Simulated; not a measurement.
# NbRh: a tetragonal deformation path

This session takes NbRh and sets out to follow a tetragonal deformation at fixed volume.

Program: an electronic-structure code. Level of theory: DFT LDA, scalar-relativistic, plane waves, PAW. These are calculated values, not measurements.

**1. The system as given**

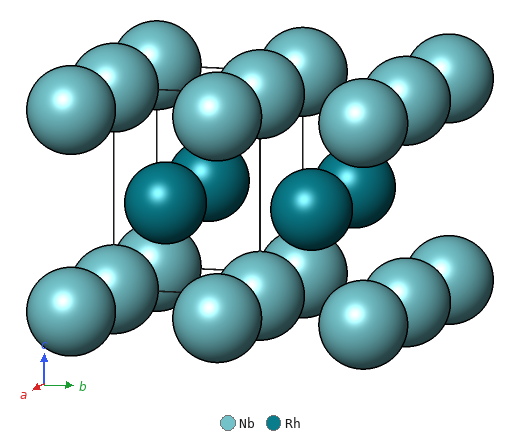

Start, viewed slightly off an axis; niobium teal, rhodium blue. 2×2×1 cells are drawn. Atoms on the faces are drawn again on the opposite ones.

Coordinates:

```xyz
2
Lattice="2.8420 0.0000 0.0000 0.0000 2.8420 0.0000 0.0000 0.0000 3.8090" Properties=species:S:1:pos:R:3 pbc="T T T"
Nb    0.0000    0.0000    0.0000
Rh    1.4210    1.4210    1.9045
```

The cell is taken as given, not relaxed at this level.

**2. Zero of the scan**

The input, input.yaml:

```yaml
crystal:
  lattice:
    - [2.842, 0.0, 0.0]
    - [0.0, 2.842, 0.0]
    - [0.0, 0.0, 3.809]
  atoms:
    - { symbol: Nb, position: [0.0, 0.0, 0.0] }
    - { symbol: Rh, position: [0.5, 0.5, 0.5] }
basis:
  ecutwfc: 420
kpoints:
  mp_grid: { grid: [18, 18, 14] }
hamiltonian:
  xc: lda
scf:
  occupations: { method: gaussian, width: 0.15 }
output:
  forces: true
  stress: true
  eigenvalues: true
```

Started as:

```bash
$ dft run input.yaml --threads 1 --pin off --max-ram 1228MiB --backend cpu --events-out ev --progress --plain --runs-dir out
```

Standard output, shortened:

```text
Warning: RAYON_NUM_THREADS=1 ignored (pool sized by the plan → 1); use --threads N
[...]
Pseudopotentials: kind: paw
Pseudopotential: Nb, paw, valence charge 13, recommended cutoff 420 eV (normal), Nb.paw
Pseudopotential: Rh, paw, valence charge 17, recommended cutoff 420 eV (normal), Rh.paw
Functional definition: SPW92
[...]
Crystal: 2 atoms, lattice volume = 30.765 Å³
Basis set: ecut = 420 eV, 617 PW (Γ)
Bands: 19, of which v1, the nominal top of the filled ones, is band 15 counted from 1 (14 counted from 0)
Symmetry: 16 space group operations
Space group: P4/mmm (ITA 123), of the structure as read, at distance tolerance 3.1e-5 Å
k-points: 440 of 4536
[...]
SCF iter   1: F=—  HF=-10722.104288 eV  |F-HF|=—  |Δ(HF+E_count)|=         —  Δρ=7.89e-3  dr2=8.66e-3  ethr=1.77e-3  ⟨swp⟩=4.5  Hψ=33404  notcnv=0
[...]
SCF iter   6: F=-10722.104230 eV  HF=-10722.104230 eV  |F-HF|=1.36e-9  |Δ(HF+E_count)|=   7.31e-9  Δρ=7.61e-6  dr2=8.51e-9  ethr=3.33e-10  ⟨swp⟩=4.4  Hψ=31097  notcnv=0
[...]
SCF converged after 6 iterations
Free energy (F): -10722.104230 eV
[...]
E sigma→0 (E₀):  -10722.095405 eV
Entropy (-TS):   -0.017651 eV (-8.826 meV/atom)
Fermi energy:    20.390766 eV
[...]
--- Forces (eV/Å), atoms counted from 1 ---
  atom   1  Nb    -0.00000000     0.00000000     0.00000000
  atom   2  Rh     0.00000000     0.00000000     0.00000000
[...]
--- Stress (GPa, compression-positive) ---
       -6.542087       0.000000       0.000000
        0.000000      -6.542087       0.000000
        0.000000       0.000000      -4.177627
  P = ⅓ Tr σ = -5.7539 GPa (-57.539 kbar)
--- Band table (eV; the first three rows and the last of 440) ---
  k-point 0: bands = ["-57.9533", "-34.3471", "-25.9837", "-25.7765", "-25.7765", "-10.4782", "-9.9458", "-9.9458", "13.2450", "14.8450", "15.3286", "18.0864", "18.0864", "19.4210", "19.6710", "21.5531", "24.5367", "24.5367", "24.7497"]
[...]
```

It took 9.6 s on 1 thread of an x86-64 CPU, shared host; peak memory 0.56 GiB.

Reference values: F = -10722.1042 eV; pressure -5.75 GPa; largest force 0.000 eV/Å; gap on the mesh none (metal).

**3. The scan: a tetragonal deformation path**

At fixed volume and fractional coordinates, lengths along (0.000, 0.000, 1.000) are scaled against those across it; ρ is that ratio over its starting value.

**4. Point ρ = 0.850**

input.yaml, as its differences from that of step 2:

```diff
@@ -2,5 +2,5 @@
   lattice:
-    - [2.842, 0.0, 0.0]
-    - [0.0, 2.842, 0.0]
-    - [0.0, 0.0, 3.809]
+    - [3.0002061596, 0.0, 0.0]
+    - [0.0, 3.0002061596, 0.0]
+    - [0.0, 0.0, 3.4178808841]
   atoms:
```

Started as:

```bash
$ dft run input.yaml --threads 1 --pin off --max-ram 1228MiB --backend cpu --events-out ev --progress --plain --runs-dir out
```

Standard output, shortened:

```text
Warning: RAYON_NUM_THREADS=1 ignored (pool sized by the plan → 1); use --threads N
[...]
[... 4 set-up lines as earlier in the session ...]
[...]
Crystal: 2 atoms, lattice volume = 30.765 Å³
Basis set: ecut = 420 eV, 595 PW (Γ)
Bands: 19, of which v1, the nominal top of the filled ones, is band 15 counted from 1 (14 counted from 0)
[... 2 set-up lines as earlier in the session ...]
k-points: 440 of 4536
[...]
SCF iter   1: F=—  HF=-10721.809909 eV  |F-HF|=—  |Δ(HF+E_count)|=         —  Δρ=1.16e-2  dr2=3.37e-2  ethr=1.77e-3  ⟨swp⟩=4.4  Hψ=33360  notcnv=0
[...]
SCF iter   6: F=-10721.806106 eV  HF=-10721.806106 eV  |F-HF|=5.63e-9  |Δ(HF+E_count)|=   4.22e-8  Δρ=7.12e-6  dr2=8.94e-9  ethr=3.33e-10  ⟨swp⟩=4.2  Hψ=27323  notcnv=0
[...]
SCF converged after 6 iterations
Free energy (F): -10721.806106 eV
[...]
E sigma→0 (E₀):  -10721.792332 eV
Entropy (-TS):   -0.027548 eV (-13.774 meV/atom)
Fermi energy:    20.794624 eV
[...]
--- Forces (eV/Å), atoms counted from 1 ---
  atom   1  Nb    -0.00000000    -0.00000000     0.00000000
  atom   2  Rh    -0.00000000    -0.00000000     0.00000000
[...]
--- Stress (GPa, compression-positive) ---
       -8.720839       0.000000       0.000000
        0.000000      -8.720839       0.000000
        0.000000       0.000000      12.051670
  P = ⅓ Tr σ = -1.7967 GPa (-17.967 kbar)
--- Band table (eV; the first three rows and the last of 440) ---
  k-point 0: bands = ["-57.8921", "-34.2926", "-25.8845", "-25.8037", "-25.8037", "-10.3674", "-10.0923", "-10.0923", "13.2466", "14.8834", "15.1398", "17.9289", "17.9289", "18.8227", "20.6537", "21.9964", "24.4267", "24.4558", "24.4558"]
[...]
```

It took 8.2 s on 1 thread of an x86-64 CPU, shared host; peak memory 0.56 GiB.

**5. At ρ = 1.200**

input.yaml, as its differences from that of step 4:

```diff
@@ -2,5 +2,5 @@
   lattice:
-    - [3.0002061596, 0.0, 0.0]
-    - [0.0, 3.0002061596, 0.0]
-    - [0.0, 0.0, 3.4178808841]
+    - [2.6744243941, 0.0, 0.0]
+    - [0.0, 2.6744243941, 0.0]
+    - [0.0, 0.0, 4.3012874808]
   atoms:
```

Started as:

```bash
$ dft run input.yaml --threads 1 --pin off --max-ram 1228MiB --backend cpu --events-out ev --progress --plain --runs-dir out
```

Standard output, shortened:

```text
Warning: RAYON_NUM_THREADS=1 ignored (pool sized by the plan → 1); use --threads N
[...]
[... 4 set-up lines as earlier in the session ...]
[...]
Crystal: 2 atoms, lattice volume = 30.765 Å³
Basis set: ecut = 420 eV, 619 PW (Γ)
Bands: 19, of which v1, the nominal top of the filled ones, is band 15 counted from 1 (14 counted from 0)
[... 2 set-up lines as earlier in the session ...]
k-points: 440 of 4536
[...]
SCF iter   1: F=—  HF=-10721.752448 eV  |F-HF|=—  |Δ(HF+E_count)|=         —  Δρ=1.25e-2  dr2=4.40e-2  ethr=1.77e-3  ⟨swp⟩=4.5  Hψ=33206  notcnv=0
[...]
SCF iter   6: F=-10721.748000 eV  HF=-10721.748000 eV  |F-HF|=8.44e-10  |Δ(HF+E_count)|=   1.27e-8  Δρ=7.95e-6  dr2=6.77e-9  ethr=3.33e-10  ⟨swp⟩=4.6  Hψ=32521  notcnv=0
[...]
SCF converged after 6 iterations
Free energy (F): -10721.748000 eV
[...]
E sigma→0 (E₀):  -10721.734608 eV
Entropy (-TS):   -0.026785 eV (-13.393 meV/atom)
Fermi energy:    20.191463 eV
[...]
--- Forces (eV/Å), atoms counted from 1 ---
  atom   1  Nb    -0.00000000     0.00000000     0.00000000
  atom   2  Rh     0.00000000    -0.00000000    -0.00000000
[...]
--- Stress (GPa, compression-positive) ---
        4.826479      -0.000000       0.000000
       -0.000000       4.826479       0.000000
        0.000000       0.000000     -24.642998
  P = ⅓ Tr σ = -4.9967 GPa (-49.967 kbar)
--- Band table (eV; the first three rows and the last of 440) ---
  k-point 0: bands = ["-57.9331", "-34.4340", "-25.9365", "-25.6527", "-25.6527", "-10.5556", "-9.6879", "-9.6879", "13.2425", "14.9913", "15.4446", "18.1056", "18.7720", "18.7720", "20.0574", "20.5091", "22.5679", "24.5716", "24.5716"]
[...]
```

Run time: 8.5 s. Hardware: 1 thread of an x86-64 CPU, shared host; peak memory 0.55 GiB.

**6. ρ = 0.920**

input.yaml, as its differences from that of step 5:

```diff
@@ -2,5 +2,5 @@
   lattice:
-    - [2.6744243941, 0.0, 0.0]
-    - [0.0, 2.6744243941, 0.0]
-    - [0.0, 0.0, 4.3012874808]
+    - [2.9220981399, 0.0, 0.0]
+    - [0.0, 2.9220981399, 0.0]
+    - [0.0, 0.0, 3.6030436558]
   atoms:
```

Started as:

```bash
$ dft run input.yaml --threads 1 --pin off --max-ram 1228MiB --backend cpu --events-out ev --progress --plain --runs-dir out
```

Standard output, shortened:

```text
Warning: RAYON_NUM_THREADS=1 ignored (pool sized by the plan → 1); use --threads N
[...]
[... 4 set-up lines as earlier in the session ...]
[...]
Crystal: 2 atoms, lattice volume = 30.765 Å³
Basis set: ecut = 420 eV, 593 PW (Γ)
Bands: 19, of which v1, the nominal top of the filled ones, is band 15 counted from 1 (14 counted from 0)
[... 2 set-up lines as earlier in the session ...]
k-points: 440 of 4536
[...]
SCF iter   1: F=—  HF=-10722.001677 eV  |F-HF|=—  |Δ(HF+E_count)|=         —  Δρ=8.64e-3  dr2=1.04e-2  ethr=1.77e-3  ⟨swp⟩=4.4  Hψ=33319  notcnv=0
[...]
SCF converged after 6 iterations
Free energy (F): -10722.000934 eV
[...]
E sigma→0 (E₀):  -10721.990337 eV
Entropy (-TS):   -0.021194 eV (-10.597 meV/atom)
Fermi energy:    20.597555 eV
[...]
--- Forces (eV/Å), atoms counted from 1 ---
  atom   1  Nb    -0.00000000     0.00000000     0.00000000
  atom   2  Rh     0.00000000    -0.00000000     0.00000000
[...]
--- Stress (GPa, compression-positive) ---
       -9.415468       0.000000       0.000000
        0.000000      -9.415468       0.000000
        0.000000       0.000000       6.672788
  P = ⅓ Tr σ = -4.0527 GPa (-40.527 kbar)
--- Band table (eV; the first three rows and the last of 440) ---
  k-point 0: bands = ["-57.9590", "-34.3008", "-25.9586", "-25.8357", "-25.8357", "-10.4189", "-10.0107", "-10.0107", "13.2438", "14.8402", "15.2165", "17.9326", "17.9326", "19.2160", "20.0561", "21.9208", "24.5058", "24.5058", "24.5484"]
[...]
```

Run time: 14 s. Hardware: 1 thread of an x86-64 CPU, shared host; peak memory 0.57 GiB.

**7. At ρ = 1.100**

input.yaml, as its differences from that of step 6:

```diff
@@ -2,5 +2,5 @@
   lattice:
-    - [2.9220981399, 0.0, 0.0]
-    - [0.0, 2.9220981399, 0.0]
-    - [0.0, 0.0, 3.6030436558]
+    - [2.7531286881, 0.0, 0.0]
+    - [0.0, 2.7531286881, 0.0]
+    - [0.0, 0.0, 4.0588789198]
   atoms:
```

Started as:

```bash
$ dft run input.yaml --threads 1 --pin off --max-ram 1228MiB --backend cpu --events-out ev --progress --plain --runs-dir out
```

Standard output, shortened:

```text
Warning: RAYON_NUM_THREADS=1 ignored (pool sized by the plan → 1); use --threads N
[...]
[... 4 set-up lines as earlier in the session ...]
[...]
Crystal: 2 atoms, lattice volume = 30.765 Å³
Basis set: ecut = 420 eV, 617 PW (Γ)
Bands: 19, of which v1, the nominal top of the filled ones, is band 15 counted from 1 (14 counted from 0)
[... 2 set-up lines as earlier in the session ...]
k-points: 440 of 4536
[...]
SCF iter   1: F=—  HF=-10722.010381 eV  |F-HF|=—  |Δ(HF+E_count)|=         —  Δρ=7.07e-3  dr2=3.70e-3  ethr=1.77e-3  ⟨swp⟩=4.4  Hψ=33169  notcnv=0
[...]
SCF iter   6: F=-10722.010696 eV  HF=-10722.010696 eV  |F-HF|=1.95e-10  |Δ(HF+E_count)|=  3.80e-10  Δρ=4.36e-6  dr2=2.41e-9  ethr=1.35e-10  ⟨swp⟩=2.2  Hψ=30684  notcnv=0
[...]
SCF converged after 6 iterations
Free energy (F): -10722.010696 eV
[...]
E sigma→0 (E₀):  -10721.999996 eV
Entropy (-TS):   -0.021400 eV (-10.700 meV/atom)
Fermi energy:    20.218964 eV
[...]
--- Forces (eV/Å), atoms counted from 1 ---
  atom   1  Nb     0.00000000     0.00000000     0.00000000
  atom   2  Rh     0.00000000     0.00000000     0.00000000
[...]
--- Stress (GPa, compression-positive) ---
       -0.495849       0.000000       0.000000
        0.000000      -0.495849       0.000000
        0.000000       0.000000     -17.530713
  P = ⅓ Tr σ = -6.1741 GPa (-61.741 kbar)
--- Band table (eV; the first three rows and the last of 440) ---
  k-point 0: bands = ["-57.9179", "-34.4098", "-25.9727", "-25.6752", "-25.6752", "-10.5398", "-9.8483", "-9.8483", "13.2467", "14.9047", "15.4375", "18.4043", "18.4043", "18.7116", "20.1737", "20.8463", "23.5839", "24.5465", "24.5465"]
[...]
```

Run time: 8.5 s. Hardware: 1 thread of an x86-64 CPU, shared host; peak memory 0.56 GiB.

**8. Results of the scan**

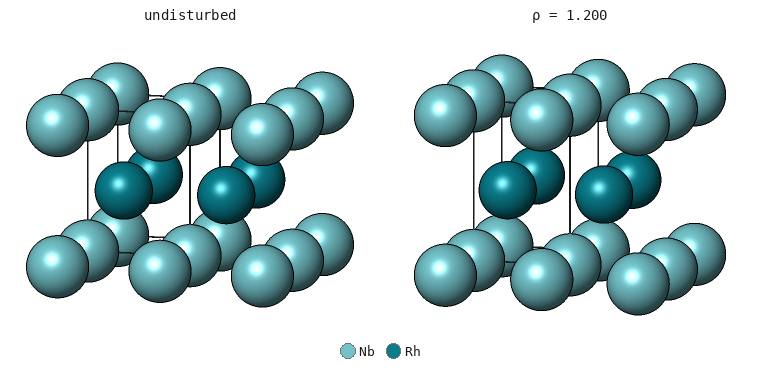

The undisturbed cell and the costliest point of the scan, at one scale, with neighbouring cells.

The scan, with free energies counted from the undisturbed cell:

```csv
ρ,ΔE (meV/atom),pressure (GPa),space group
0.850,149.1,-1.8,P4/mmm
0.920,51.6,-4.1,P4/mmm
1.000,0.0,-5.8,P4/mmm
1.100,46.8,-6.2,P4/mmm
1.200,178.1,-5.0,P4/mmm
```

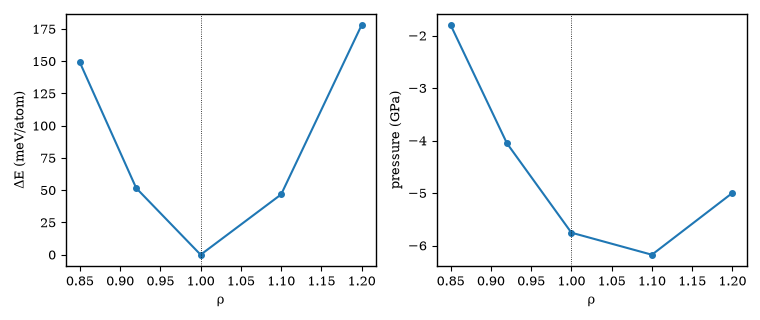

ΔE and pressure along the scan.

**9. Outcome**

| quantity | value |
| --- | --- |
| highest point | 178.1 meV/atom at ρ = 1.200 |

**Reading.** The undisturbed cell stays the lowest of the sampled points. No sampled point inside the path is a dip, apart from those named.
